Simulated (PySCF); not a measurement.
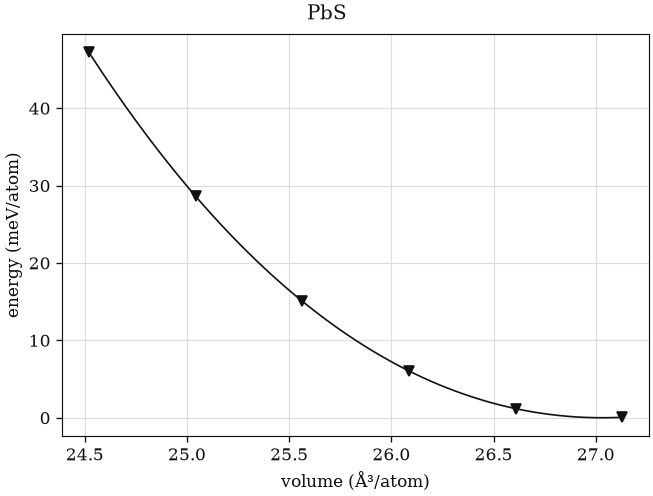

Method: periodic DFT in Gaussian orbitals, no spin polarisation; energies at scaled volumes of the given cell, shape and fractions fixed, counted from the fit's minimum, third-order Birch-Murnaghan fit (PySCF 2.14.0). Level: r2SCAN.

```
         setting                                                          value
          k mesh                                                          6×6×6
     occupations                                                    Fermi–Dirac
  smearing width                                                        0.05 eV
      potentials                                         DZVP MOLOPT SR/GTH PBE
  density cutoff                                                          66 Ha
program settings  basis Pb DZVP-MOLOPT-SR-GTH-q4, basis S DZVP-MOLOPT-SR-GTH-q6
```

Cell as given: a = 4.194 Å, b = 4.194 Å, c = 4.194 Å, α = 60.00°, β = 60.00°, γ = 60.00°; 2 atoms.

Energy against volume for PbS, space group Fm-3m (No. 225).

A third-order Birch–Murnaghan fit gives V0 = 27.03 Å³/atom, B0 = 55.2 GPa and B′ = 4.0. The energy falls from 47.21 meV/atom at volume 24.52 Å³/atom to 0.06 meV/atom at 27.13 Å³/atom.

Caveats: the fit and the printed pressures don't fully agree, or the minimum lies near the end of the range; spin-orbit coupling left out, heavy elements.

The PySCF run behind this (2 atoms in its input) needed 32 min of wall time on 4 threads of AMD EPYC 7R13 (Zen 3). The host was shared, so the time is rough.
